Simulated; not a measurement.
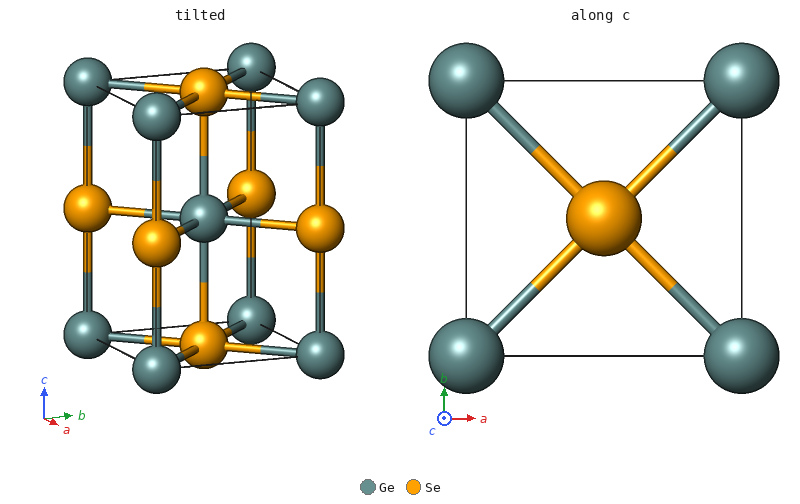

Shown here is a ball-and-stick view of the crystal, taken slightly off an axis and along the c axis. Atoms at the boundary of the conventional unit cell (the box) are drawn once for each face, edge or corner they touch.

GeSe, space group I4/mmm (No. 139), a = 3.85 Å, b = 3.85 Å, c = 5.62 Å, α = 90.00°, β = 90.00°, γ = 90.00°.

All computed values are from the program, DFT PBE+D3(BJ), scalar-relativistic, plane waves, PAW. Settings: plane waves up to 420 eV, k-points about 0.20 Å⁻¹ apart, Gaussian smearing of 0.03 eV, no spin polarisation.

### How large a gap does the method give, if there is one?

A semiconductor at this level, with a gap of 0.41 eV on the k-mesh (the true edges may lie between mesh points, so the gap can be somewhat smaller).

### Which way would the volume go on relaxing?

The computed pressure is 3.2 GPa (compressed: it would expand). The stress isn't hydrostatic: its largest component is 5.2 GPa.

Its origin is a structure listed in the Materials Project. The cell was then strained or its atoms displaced on purpose. A calculation with the program used it as input.

Cost: the PBE+D3(BJ) single point behind this (2 atoms in its input) took 2.2 s (wall time) on one thread (processor not recorded). Command: `dft run input.yaml --threads 1 --pin off --max-ram 1228MiB --backend cpu --events-out ev --progress --plain --runs-dir out`. The program was a development build.
